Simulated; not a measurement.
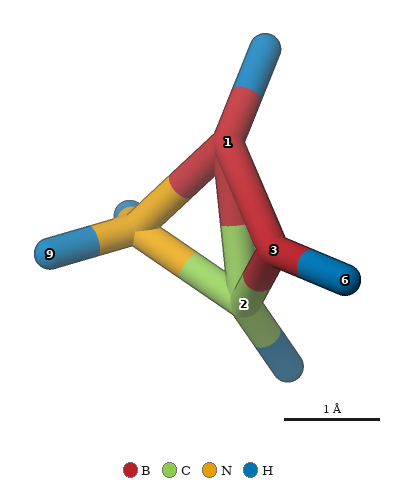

**Figure 1.** The structure as given in the input (stick view, seen at a tilt; atoms are numbered from 1 in the order of the input). Bond lengths as drawn: B–B 1.60 Å, B–C 1.48 to 1.73 Å, B–H 1.19 Å, B–N 1.56 Å, C–H 1.09 Å, C–N 1.48 Å and H–N 1.01 to 1.02 Å.

## Run report: CH₅B₂N, single-point calculation

System: CH₅B₂N.
Method: RKS PBE0-D4/def2-TZVPP.

The geometry comes from this level: PBE0-D4/def2-TZVP.

## Input
```yaml
crystal:
  periodic: [false, false, false]
  atoms:
    - {symbol: B, position_ang: [-0.918142, 0.305638, 0.195386]}
    - {symbol: C, position_ang: [0.746494, 0.124423, -0.245180]}
    - {symbol: B, position_ang: [0.333250, 1.146043, 0.736249]}
    - {symbol: N, position_ang: [-0.148071, -1.034726, -0.011061]}
    - {symbol: H, position_ang: [-1.927471, 0.441117, -0.428082]}
    - {symbol: H, position_ang: [0.772180, 2.205759, 1.036108]}
    - {symbol: H, position_ang: [1.357300, 0.054008, -1.141174]}
    - {symbol: H, position_ang: [-0.385186, -1.605247, -0.817475]}
    - {symbol: H, position_ang: [0.100881, -1.610232, 0.780108]}
basis:
  gaussian: {orbitals: def2-TZVPP}
hamiltonian: {xc: pbe0, dispersion: d4}
output: {orbitals: {seedname: orbitals}}
```

Machine: 2 threads of AMD EPYC, 11 GiB of memory available, shared host.

Launched with:
```bash
dft run in.yaml --threads 2 --pin off --events-out ev --progress --plain --max-ram 4352MiB
```

## The program's output
```
Functional definition: PBE0
  name "PBE0"
  cite "Adamo & Barone, J. Chem. Phys. 110, 6158 (1999) doi:10.1063/1.478522"
  cite "Perdew, Burke & Ernzerhof, Phys. Rev. Lett. 77, 3865 (1996) doi:10.1103/PhysRevLett.77.3865"
  parent pbe
  parameter a = 0.25
  parameter kappa = 0.804
  parameter beta = 0.06672455060314922
  exchange = (1 - a)*pbe_x(kappa = kappa, mu = beta*pi^2/3) + a*exact_x
  correlation = pbe_c(beta = beta)
968 factors; their error is unknown
mean field evaluation 1: about -3948.5487 eV, gradient 5.5e1 eV
mean field evaluation 2: about -3944.4179 eV, gradient 6.8e1 eV
mean field evaluation 4: about -3955.7524 eV, gradient 4.4e0 eV
mean field evaluation 8: about -3955.8043 eV, gradient 5.8e-2 eV
mean field evaluation 16: about -3955.8023 eV, gradient 3.4e-5 eV
mean field -3955.80228156 eV, -145.3730525082 hartree, gradient 3.4e-5 eV, S^2 0.000000; 0 other end points of the search recorded, 0 dependent functions left out
reference -3955.80231370 eV, -145.3730536893 hartree; 14, 14 occupied and 180, 180 virtual orbitals, 968 factors
Total energy: -3955.91852996 eV, -145.3773245583 hartree
```

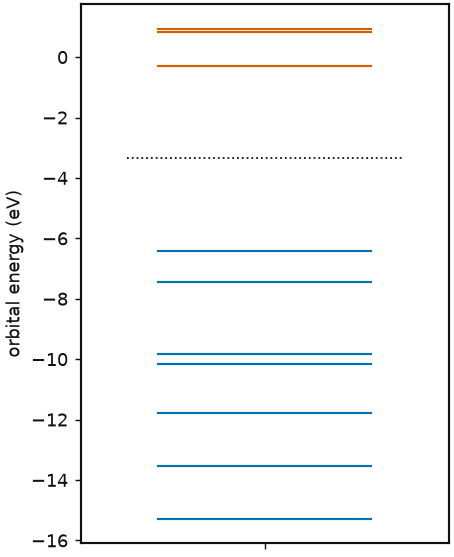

**Figure 2.** Orbital energies near the frontier; the dotted line parts filled from empty levels, and levels within 0.02 eV of each other stand side by side. Highest filled −6.43 eV, lowest empty −0.28 eV, 6.15 eV apart.

## Summary

```tsv
quantity	value
outcome	converged
total energy	−3955.9185 eV
mean-field energy	−3955.8023 eV
dispersion energy	−0.1162 eV
SCF solution under orbital rotations	stable
HOMO	−6.43 eV
LUMO	−0.28 eV
wall time	2.5 s (CPU time 4.7 s)
peak memory	0.37 GiB
```
